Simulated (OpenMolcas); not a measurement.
**Os⁵⁺ among point charges: CASSCF and CASPT2 levels and susceptibility**

Aim: the splitting of the states of Os⁵⁺ in the field of 6 point charges, its lowest levels with spin-orbit coupling and its magnetic susceptibility.

Program: OpenMolcas 26.06. Level of theory: state-averaged CASSCF and CASPT2, spin-orbit coupling by RASSI with atomic mean-field integrals. These are calculated values, not measurements, unless marked.

## 1. What is computed

```
Species                           : Os⁵⁺ (osmium, Z = 76, 71 electrons)
Basis                             : ANO-RCC-VDZP [7s6p4d2f1g], 68 functions
Scalar Hamiltonian                : DKH2, point nucleus
Inactive shells                   : 1s 2s 2p 3s 3p 3d 4s 4p 4d 4f 5s 5p
Active space                      : 3 electrons in 5 orbitals (5d)
Some configurations of this space : 5d³
Orbitals                          : optimised for each spin and parity, averaged over all roots
```

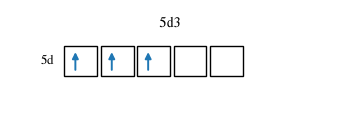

The shells outside the core, filled by Hund's rule for the drawing.

The ion sits among 6 point charges of -1.7 e arranged as a tetragonal octahedron (D4h), 1.92 Å from the ion, with the axial distance 1.958 Å.

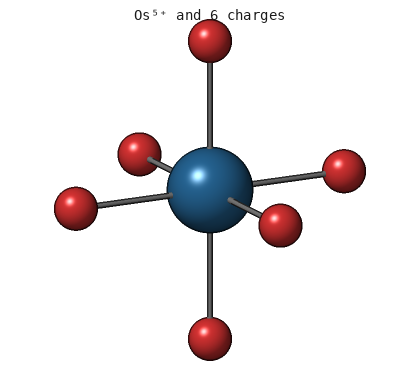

The ion and the point charges (red).

Each step is its own input file, run in one work folder so that later steps find the files of earlier ones. Labels, J, g values, rates, χT and fits are worked out afterwards by a script from the matrices that RASSI stores. The input lists half of the charges; inversion (Group=XYZ) makes the rest.

## 2. Basis and integrals

File a.inp:

```
&GATEWAY
Coord
1

Os 0.0 0.0 0.0
Basis=ANO-RCC-VDZP
Group=XYZ
NoMove
AngMom=0.0 0.0 0.0
AMFI
XField
3 Angstrom 0
1.920000 0.000000 0.000000 -1.700000
0.000000 1.920000 0.000000 -1.700000
0.000000 0.000000 1.958400 -1.700000
&SEWARD
```

Started as:

```console
> OMP_NUM_THREADS=1 MOLCAS_MEM=1689 MOLCAS_PROJECT=a pymolcas a.inp > a.log
```

The log of the run:

```text
Basis set label: OS.ANO-RCC...7S6P4D2F1G.

      Electronic valence basis set:
      ------------------
      Associated Effective Charge  76.000000 au
      Associated Actual Charge     76.000000 au
      Nuclear Model: Point charge

      Shell  nPrim  nBasis  Cartesian Spherical Contaminant
         s      24       7        X
         p      21       6        X
         d      15       4                 X
         f      11       2                 X
         g       4       1                 X
                  Relativistic Douglas-Kroll-Hess integrals:
                    - DKH order of Hamiltonian: 2
                    - DKH order of Properties : 0
                  Atomic mean-field integrals
```

## 3. CASSCF: quartets of even parity, 10 roots

File a.inp:

```
&RASSCF
FileOrb=start.orb
Symmetry=1
Spin=4
nActEl=3 0 0
Inactive=15 19
Ras2=5 0
CIRoot=10 10 1
SDav=10
CIMx=300
Iter=120 100
PrWF=0.3
OrbListing=Nothing
MaxOrb=0
>>> COPY $Project.JobIph JOB001
```

start.orb holds the contracted functions of the basis, ordered by shell, or the orbitals of the step before.

The log of the run, shortened:

```text
[...]
      Number of active orbitals                  5
[...]
      Spin quantum number                      1.5
[...]
      Active orbitals                            5   0
[...]
      Number of CSFs                            10
      Number of root(s) required                10
[...]
      Convergence after  8 iterations
[...]
      Natural orbitals and occupation numbers for root  1
      sym 1:   1.000000   1.000000   0.000000   1.000000   0.000000
      Natural orbitals and occupation numbers for root  2
      sym 1:   1.000000   0.029679   0.970321   0.970321   0.029679
      Natural orbitals and occupation numbers for root  3
      sym 1:   1.000000   0.970321   0.970321   0.029679   0.029679
::    RASSCF root number  1 Total energy: -17246.27597200
::    RASSCF root number  2 Total energy: -17246.23292030
::    RASSCF root number  3 Total energy: -17246.23292030
[...]
::    RASSCF root number  7 Total energy: -17246.20289315
::    RASSCF root number  8 Total energy: -17246.15544047
::    RASSCF root number  9 Total energy: -17246.15397445
::    RASSCF root number 10 Total energy: -17246.15397445
```

## 4. Reference wave functions, doublets of even parity, 40 roots

File a.inp:

```
&RASSCF
FileOrb=start.orb
Symmetry=1
Spin=2
nActEl=3 0 0
Inactive=15 19
Ras2=5 0
CIRoot=40 40 1
SDav=40
CIMx=300
Iter=120 100
PrWF=0.3
OrbListing=Nothing
MaxOrb=0
>>> COPY $Project.JobIph JOB002
```

The log of the run, shortened:

```text
[...]
      Number of active orbitals                  5
[...]
      Spin quantum number                      0.5
[...]
      Active orbitals                            5   0
[...]
      Number of CSFs                            40
      Number of root(s) required                40
[...]
      Convergence after  7 iterations
[...]
      Natural orbitals and occupation numbers for root  1
      sym 1:   0.994544   0.940421   0.054332   0.994544   0.016158
      Natural orbitals and occupation numbers for root  2
      sym 1:   1.006472   0.963568   0.019043   0.963568   0.047348
      Natural orbitals and occupation numbers for root  3
      sym 1:   1.109380   0.851925   0.042999   0.967574   0.028121
::    RASSCF root number  1 Total energy: -17246.19917604
::    RASSCF root number  2 Total energy: -17246.19881619
::    RASSCF root number  3 Total energy: -17246.19541641
[...]
::    RASSCF root number 27 Total energy: -17246.08508689
::    RASSCF root number 28 Total energy: -17246.08130550
::    RASSCF root number 29 Total energy: -17246.07890947
::    RASSCF root number 30 Total energy: -17246.07890947
```

## 5. RASSI: spin-orbit coupling between the states

File a.inp:

```
&RASSI
NrOfJobIphs=2 10 40
1 2 3 4 5 6 7 8 9 10
1 2 3 4 5 6 7 8 9 10 11 12 13 14 15 16 17 18 19 20 21 22 23 24 25 26 27
28 29 30 31 32 33 34 35 36 37 38 39 40
IphNames
JOB001
JOB002
EJob
SpinOrbit
DIPRint=1.0
SOCoupling=1000.0
Subsets=2
Property=9
'ANGMOM' 1 'ANGMOM' 2 'ANGMOM' 3 'MLTPL  1' 1 'MLTPL  1' 2 'MLTPL  1' 3
'AMFI' 1 'AMFI' 2 'AMFI' 3
SOProperty=3
'ANGMOM' 1 'ANGMOM' 2 'ANGMOM' 3
```

Started as:

```console
> OMP_NUM_THREADS=1 MOLCAS_MEM=1689 MOLCAS_PROJECT=a pymolcas a.inp > a.log
```

The log of the run:

```text
SPIN-FREE ENERGIES:
  (Shifted by EMIN (a.u.) =     -17246.2759720008)

 SF State       Relative EMIN(au)   Rel lowest level(eV)    D:o, cm**(-1)      L_eff

     1             0.0000000000        0.0000000000              0.0000         3.0
     2             0.0430517021        1.1714964932           9448.7564         3.0
     3             0.0430517021        1.1714964932           9448.7564         3.0
     4             0.0450636088        1.2262432642           9890.3189         3.0
     5             0.0695666109        1.8930039185          15268.1063         2.7
     6             0.0730788536        1.9885769125          16038.9545         2.8
     7             0.0730788536        1.9885769125          16038.9545         2.8
    11             0.0767959596        2.0897245190          16854.7649         4.0
    12             0.0771558135        2.0995166433          16933.7437         4.0
    13             0.0805555932        2.1920293609          17679.9091         4.0
    14             0.0805555932        2.1920293609          17679.9091         4.0
    15             0.0806523972        2.1946635317          17701.1551         4.0
    16             0.1054439171        2.8692751552          23142.2648         3.7
    17             0.1061860341        2.8894691888          23305.1407         3.6
    18             0.1061860341        2.8894691888          23305.1407         3.6
    19             0.1098852788        2.9901307633          24117.0311         4.0
     8             0.1205315311        3.2798300489          26453.6134         1.6
    20             0.1213776728        3.3028547350          26639.3200         4.5
    21             0.1213776728        3.3028547350          26639.3200         4.5
     9             0.1219975523        3.3197225155          26775.3678         1.4
    10             0.1219975523        3.3197225155          26775.3678         1.4
    22             0.1229517570        3.3456877494          26984.7915         4.4
    23             0.1255268417        3.4157593742          27549.9573         4.3
    24             0.1264385899        3.4405693058          27750.0629         4.0
    25             0.1264385899        3.4405693058          27750.0629         4.0
    26             0.1332764066        3.6266357783          29250.7902         3.8
    27             0.1351945987        3.6788324443          29671.7847         3.8
    28             0.1456312118        3.9628271534          31962.3565         3.1
    29             0.1496488220        4.0721518957          32844.1200         3.5
    30             0.1496488220        4.0721518957          32844.1200         3.5
    31             0.1671372272        4.5480356453          36682.3813         3.1
    32             0.1677138969        4.5637276261          36808.9457         4.6
    33             0.1677138969        4.5637276261          36808.9457         4.6
    34             0.1709595155        4.6520454076          37521.2766         4.7
    35             0.1732576566        4.7145810131          38025.6603         3.3
    36             0.1732576566        4.7145810131          38025.6603         3.3
    37             0.1908851082        5.1942484074          41894.4388         3.1
    38             0.1946664960        5.2971452107          42724.3574         3.1
    39             0.1970625319        5.3623446715          43250.2266         3.1
    40             0.1970625319        5.3623446715          43250.2266         3.1
Eigenvalues of complex Hamiltonian:
   -----------------------------------
  (Shifted by EMIN (a.u.) =     -17246.2759720008)

 SO State       Relative EMIN(au)   Rel lowest level(eV)    D:o, cm**(-1)     J-value

     1            -0.0326296711        0.0000000000              0.0000         1.5
     2            -0.0326296711        0.0000000000              0.0000         1.5
     3            -0.0317824602        0.0230537833            185.9413         1.9
     4            -0.0317824602        0.0230537833            185.9413         1.9
     5             0.0083033300        1.1138437029           8983.7553         1.9
     6             0.0083033300        1.1138437029           8983.7553         1.9
     7             0.0090187089        1.1333101541           9140.7628         2.4
     8             0.0090187089        1.1333101541           9140.7628         2.4
     9             0.0211992650        1.4647599711          11814.0859         2.1
    10             0.0211992650        1.4647599711          11814.0859         2.1
    11             0.0334492851        1.7980999995          14502.6545         2.9
    12             0.0334492851        1.7980999995          14502.6545         2.9
    13             0.0349370123        1.8385831189          14829.1729         2.5
    14             0.0349370123        1.8385831189          14829.1729         2.5
    15             0.0364837887        1.8806730504          15168.6511         2.7
    16             0.0364837887        1.8806730504          15168.6511         2.7
    17             0.0407743327        1.9974246987          16110.3167         3.4
    18             0.0407743327        1.9974246987          16110.3167         3.4
    19             0.0418583202        2.0269215027          16348.2244         2.7
    20             0.0418583202        2.0269215027          16348.2244         2.7
    21             0.0509137004        2.2733309513          18335.6507         2.7
    22             0.0509137004        2.2733309513          18335.6507         2.7
    23             0.0518699963        2.2993530866          18545.5333         2.9
    24             0.0518699963        2.2993530866          18545.5333         2.9
    25             0.0528088026        2.3248993086          18751.5775         3.1
    26             0.0528088026        2.3248993086          18751.5775         3.1
    27             0.0637328471        2.6221577017          21149.1282         1.7
    28             0.0637328471        2.6221577017          21149.1282         1.7
    29             0.0685708610        2.7538067690          22210.9495         3.4
    30             0.0685708610        2.7538067690          22210.9495         3.4
    31             0.0749835526        2.9283049959          23618.3726         2.5
    32             0.0749835526        2.9283049959          23618.3726         2.5
    33             0.0752248728        2.9348716530          23671.3363         3.1
    34             0.0752248728        2.9348716530          23671.3363         3.1
    35             0.0918717744        3.3878569219          27324.9089         2.7
    36             0.0918717744        3.3878569219          27324.9089         2.7
    37             0.0938807834        3.4425248426          27765.8354         3.2
    38             0.0938807834        3.4425248426          27765.8354         3.2
    39             0.0965201208        3.5143448724          28345.1030         3.5
    40             0.0965201208        3.5143448724          28345.1030         3.5
    41             0.0977841169        3.5487399572          28622.5180         2.7
Weights of the five most important spin-orbit-free states for each spin-orbit state.

 SO State  Total energy (au)           Spin-free states, spin, and weights
 -------------------------------------------------------------------------------------------------------
    1        -0.032630       1 1.5  0.5526    3 1.5  0.1123    2 1.5  0.1123   16 0.5  0.0474    4 1.5  0.0426
    2        -0.032630       1 1.5  0.5526    3 1.5  0.1123    2 1.5  0.1123   16 0.5  0.0474    4 1.5  0.0426
    3        -0.031782       1 1.5  0.5722    4 1.5  0.1234    2 1.5  0.0606    3 1.5  0.0606   18 0.5  0.0357
    4        -0.031782       1 1.5  0.5722    4 1.5  0.1234    2 1.5  0.0606    3 1.5  0.0606   18 0.5  0.0357
    5         0.008303       4 1.5  0.2245    1 1.5  0.1788    2 1.5  0.1010    3 1.5  0.1010    7 1.5  0.0953
    6         0.008303       4 1.5  0.2245    1 1.5  0.1788    2 1.5  0.1010    3 1.5  0.1010    7 1.5  0.0953
    7         0.009019       3 1.5  0.1976    2 1.5  0.1976    1 1.5  0.1659    5 1.5  0.1364   11 0.5  0.0867
    8         0.009019       3 1.5  0.1976    2 1.5  0.1976    1 1.5  0.1659    5 1.5  0.1364   11 0.5  0.0867
    9         0.021199       4 1.5  0.2671    2 1.5  0.2287    3 1.5  0.2287    5 1.5  0.0836    7 1.5  0.0648
   10         0.021199       4 1.5  0.2671    2 1.5  0.2287    3 1.5  0.2287    5 1.5  0.0836    7 1.5  0.0648
   11         0.033449       2 1.5  0.1875    3 1.5  0.1875    5 1.5  0.1746    1 1.5  0.1584    4 1.5  0.0557
   12         0.033449       2 1.5  0.1875    3 1.5  0.1875    5 1.5  0.1746    1 1.5  0.1584    4 1.5  0.0557
```

Time for these steps: 7.2 s (1 thread, shared host).

States without spin-orbit coupling:

```tsv
state	degeneracy	E (cm-1)	free-ion L (%)
4B1	1	0	F (100)
4E	2	9449	F (100)
4B2	1	9890	F (100)
4A2	1	15268	F (80)
4E	2	16039	F (88)
2A1	1	16855	G (68)
2B1	1	16934	G (67)
2E	2	17680	G (49)
2A2	1	17701	G (49)
2B2	1	23142	D (41)
2E	2	23305	D (42)
2A1	1	24117	G (100)
4A2	1	26454	P (80)
2E	2	26639	H (50)
4E	2	26775	P (88)
2B2	1	26985	G (56)
2A2	1	27550	H (59)
2E	2	27750	H (48)
2B1	1	29251	H (50)
2A1	1	29672	H (50)
2A2	1	31962	P (51)
2E	2	32844	H (44)
2B2	1	36682	D (59)
2E	2	36809	H (69)
```

With spin-orbit coupling:

```tsv
E (cm-1)	Degeneracy	Label	2S+1	g
0.0	2	E3/2	4	0.36 1.57 1.57
185.9	2	E1/2	4	0.77 0.77 2.03
8984	2	E3/2	4	2.18 2.18 2.98
9141	2	E1/2	4	1.89 2.83 2.83
11814	2	E3/2	4	0.06 0.06 0.32
14503	2	E3/2	4	0.89 2.82 2.82
14829	2	E1/2	4	2.12 2.12 3.65
15169	2	E1/2	4	2.16 2.16 2.85
16110	2	E3/2	2	2.52 2.54 2.54
16348	2	E1/2	2	2.54 2.54 2.82
18336	2	E3/2	4	0.93 1.99 1.99
18546	2	E1/2	2	1.02 2.71 2.71
18752	2	E3/2	2	0.88 0.88 3.59
21149	2	E1/2	4	1.60 1.60 1.86
22211	2	E1/2	2	2.79 3.14 3.14
23618	2	E1/2	2	0.11 0.11 1.81
23671	2	E3/2	2	0.59 1.17 1.17
27325	2	E1/2	4	0.16 0.16 1.40
27766	2	E3/2	4	0.05 1.38 1.38
28345	2	E3/2	4	1.35 1.35 3.28
28623	2	E1/2	2	0.87 0.98 0.98
28753	2	E1/2	4	1.83 1.83 1.83
31049	2	E3/2	2	0.88 0.88 2.92
31444	2	E1/2	2	0.81 0.81 2.75
```

The table of states holds 24 of 37 computed; the rest, higher up, is left out. Principal g values are given for doublets only; a zero marks a field direction without first-order Zeeman splitting.

Powder χT (cm³ K/mol): 0.16 at 2 K, 0.16 at 5 K, 0.16 at 10 K, 0.16 at 20 K, 0.17 at 50 K, 0.19 at 100 K, 0.20 at 150 K, 0.21 at 200 K, 0.21 at 250 K, 0.22 at 300 K.

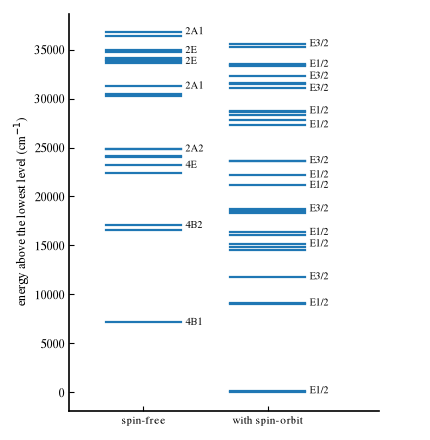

The states in the field without (left) and with (right) spin-orbit coupling.

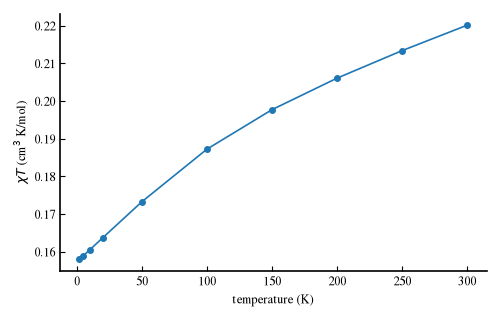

χT against temperature.

Orbitals of the lowest block (energies include the constant potential of the surroundings):

```tsv
shell	space	energy (hartree)	mean occupation	⟨r²⟩ (bohr²)
1s	inactive	-2723.2693	2.000	0.000402
2s	inactive	-479.5542	2.000	0.00656
2p	inactive	-419.3805	6.000	0.00546
3s	inactive	-113.5988	2.000	0.0428
3p	inactive	-95.5007	6.000	0.0435
3d	inactive	-74.3475	10.000	0.0364
4s	inactive	-24.8383	2.000	0.211
4p	inactive	-18.7630	6.000	0.239
4d	inactive	-10.8865	10.000	0.277
4f	inactive	-2.1216	14.000	0.368
5s	inactive	-3.4235	2.000	1.15
5p	inactive	-1.7022	6.000	1.47
5d	RAS2		3.000	2.53
```

(Part 1 of 2 ends here.)

Of two timed runs behind this, the shorter took 3.5 s of wall time and the longer 7.2 s, on one thread (processor not recorded).
